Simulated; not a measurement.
## Electronic structure of AgI in real space

```
Ag I
1.0
     4.35690    0.00000    0.00000
     0.00000    4.35690    0.00000
     0.00000    0.00000    6.30220
Ag I
2 2
Cartesian
  2.1785 0.0000 1.5756
  0.0000 2.1785 4.7267
  0.0000 0.0000 0.0000
  2.1785 2.1785 3.1511
```

Space group I-4m2; a structure from a database of computed crystals, not necessarily the ambient phase; computed pressure about 9 GPa in this cell.

Computed with DFT PBE, scalar-relativistic, plane waves, PAW.

In a PAW calculation such maps are meaningful between the atoms, not at the nuclei.

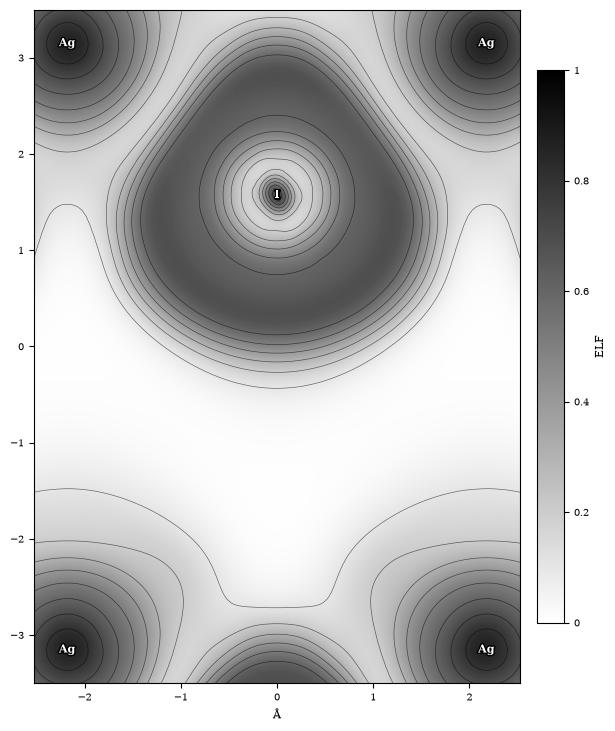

Figure 1. ELF on the (010) plane of the conventional cell.

### What does the map show?

Atoms in the plane: Ag and I. Ag–I (2.69 Å): the ELF is about 0.35 at the midpoint and 0.15 at its lowest between the atoms. The features right at Ag lie inside the PAW spheres, where the map follows smoothed inner orbitals and isn't to be read closely.

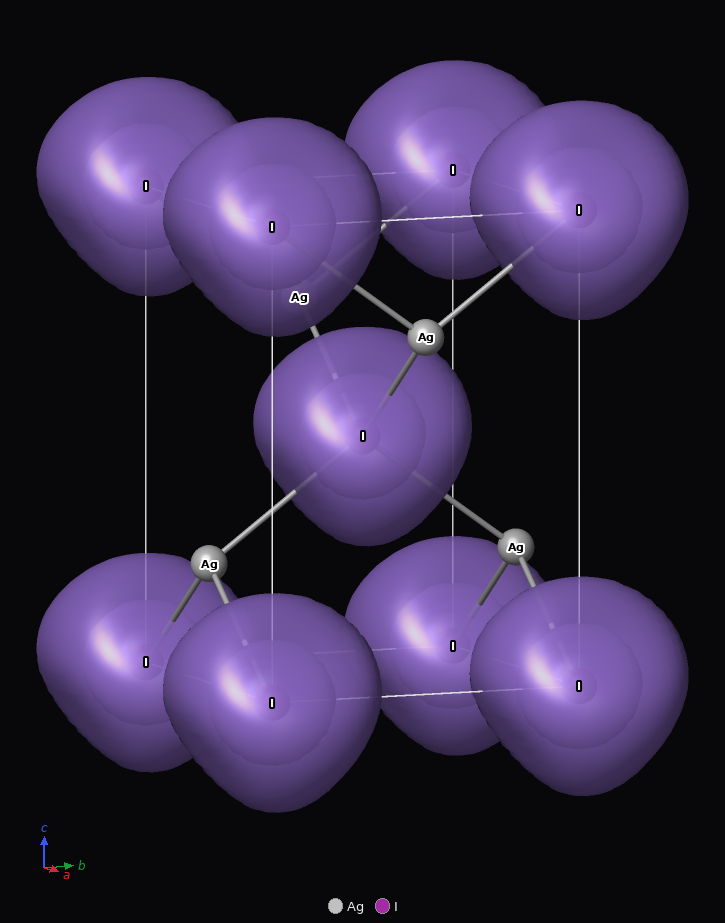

Figure 2. Isosurface of the ELF at 0.6 (purple), seen slightly off an axis. Only the valence region is drawn (cores and ρ < 0.01 e/Å³ removed). Sticks mark near contacts.

### Describe the localisation domains.

At this value the surface marks out two regions wrapped around I (the valence shell of each), counted in one cell of 4 atoms. Any copies at cell faces, edges or corners count once.

### Does the calculation give a band gap?

It is gapped, with a Kohn–Sham gap of 1.3 eV on the k-point mesh, an upper bound to the gap of this method.

Time and hardware: the PBE single point behind this (2 atoms in its input) took 4 s on one thread of Intel Xeon 6975P-C (Granite Rapids), with a peak memory of 0.42 GiB. The command was `dft run input.yaml --threads 1 --pin off --max-ram 2048MiB --backend cpu --events-out ev --progress --plain --runs-dir out`. The host was shared, and the program was a development build.
